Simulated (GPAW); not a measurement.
# Li₂NH: electron bands

Li₂NH in the trigonal space group R3m; a = 3.603 Å and c = 9.097 Å. These bands were taken from an LDA calculation by GPAW (a plane-wave cutoff of 600 eV). Dots are the computed points. Zero is the top of the valence band.

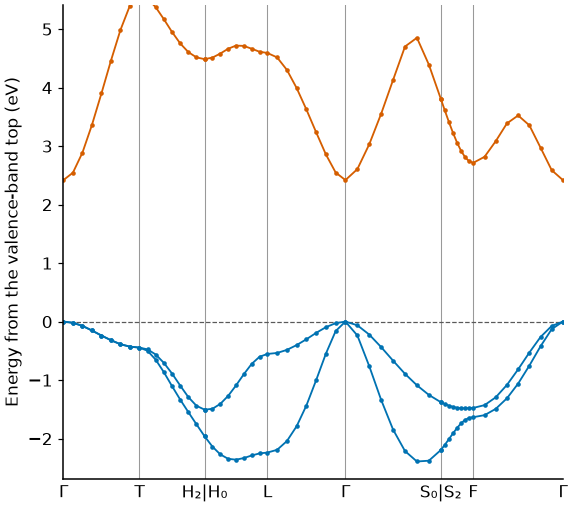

Both band edges lie at Γ on this path. The smallest gap on the path, 2.42 eV, is a vertical one to within 0.01 eV. The uppermost set of filled bands, two in number, spans 2.4 eV on these lines. LDA as a rule gives too small a gap, so the measured one is probably larger. Whether Li₂NH takes this structure at room conditions isn't tested here.

| point | highest filled (eV) | lowest empty (eV) | difference (eV) |
| --- | --- | --- | --- |
| Γ | 0.00 | 2.42 | 2.42 |
| T | −0.44 | 5.57 | 6.02 |
| H₂ | −1.51 | 4.49 | 5.99 |
| H₀ | −1.51 | 4.49 | 5.99 |
| L | −0.55 | 4.59 | 5.15 |
| S₀ | −1.38 | 3.81 | 5.19 |
| S₂ | −1.38 | 3.81 | 5.19 |
| F | −1.48 | 2.71 | 4.19 |

Some of these levels lie outside the frame of the plot.

Measured cost of this study's runs, whether or not they are used above (GPAW, LDA, Li2HN, 4 atoms, cutoff 600 eV), all on 4 MPI ranks of Arm Neoverse V1, shared host:

| run | k-mesh | wall time |
| --- | --- | --- |
| SCF | 8×8×8 | 8.1 s |
| bands | – | 6.3 s |

Each time is that of one step. Some steps read the files of earlier runs, which need not all be listed here.
